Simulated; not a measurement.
# Relaxation around a Li interstitial in CaF₂

A Li interstitial in CaF₂, a crystal with space group Fm3̄m: charge state +1, in a supercell of 82 atoms. The atoms were relaxed with PBEsol.

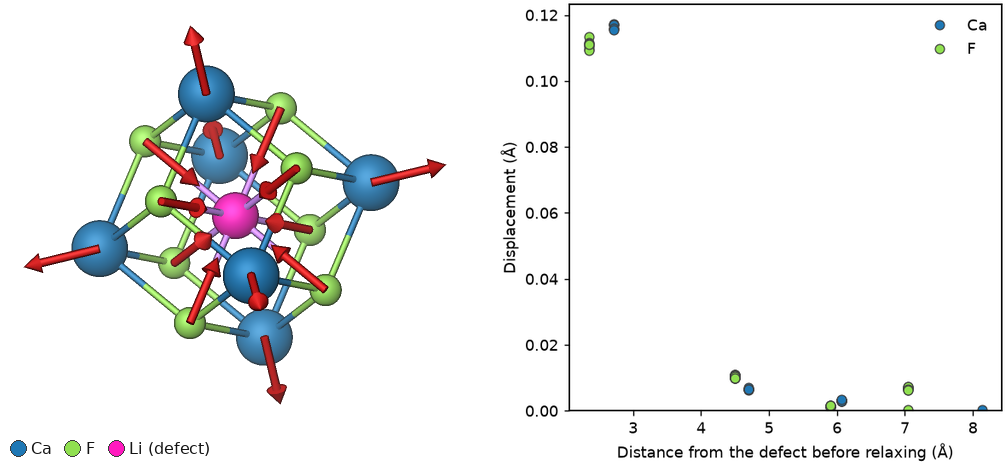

Left: the surroundings of the defect before relaxing, with arrows 13 times as long as the displacements. Right: how far each other atom moves.

The nearest neighbours of the Li atom are eight F. Their distance from it shrinks from 2.35 to 2.24 Å on average. The largest displacement of another atom is 0.12 Å; beyond 5.7 Å, half the shortest distance between a defect and its periodic image, no atom moves by more than 0.01 Å.

Measured cost: 95 s on 4 threads of Arm Neoverse V1, shared host (relaxation of atoms, PBEsol, LiCa27F54, 82 atoms, charge +1, k-mesh 1×1×1, cutoff 420 eV).
